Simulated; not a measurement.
# Monolayer SnSeS as photoemission might map it

A single sheet of SnSeS, cut from the crystal (space group P3m1), with relaxed atoms (a = 3.660 Å in the plane). On the left, the states along lines of the zone; on the right, cuts at fixed wave vector, each scaled to its own maximum. Taken from an LDA calculation by the program (a plane-wave cutoff of 420 eV and 12 × 12 × 1 k-points). Zero is the highest filled state on the path.

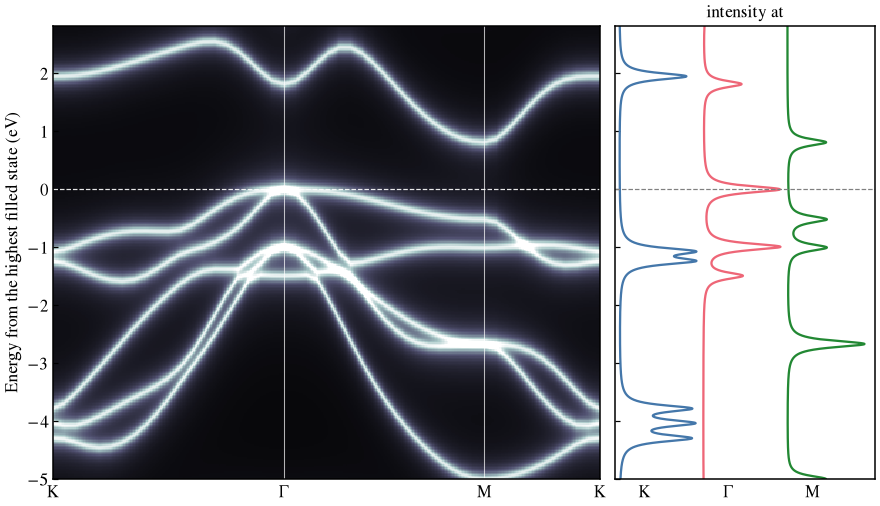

The highest filled state on the path lies at Γ, the lowest empty one at M: an indirect gap of 0.81 eV, with 1.33 eV for the smallest vertical step, at M. The layer is polar: the vacuum levels on its two sides differ by 0.3 eV, and that field shifts the states of one face against those of the other. The curve at M has its uppermost filled peaks at −0.52, −1.00 and −2.67 eV.

For this picture levels are drawn 140 meV wide (full width at half height), and joined by number between the computed points, so a crossing can look like a narrow gap; bright means much weight. Intensities here are pure spectral weight; light polarisation and matrix elements would change them. Photoemission itself sees only the part below zero. Whether SnSeS takes this crystal structure at room conditions isn't tested here. Gaps from this functional are too small as a rule. Spin–orbit coupling is left out; with Se and Sn it would split and shift some states.

The run (SCF, states at listed k-points, fields at the nuclei and DOS, LDA, SnSeS, 3 atoms, k-mesh 12×12×1, cutoff 420 eV) took 8.7 s on 4 threads of AMD EPYC 7R43 (Zen 3), shared host.
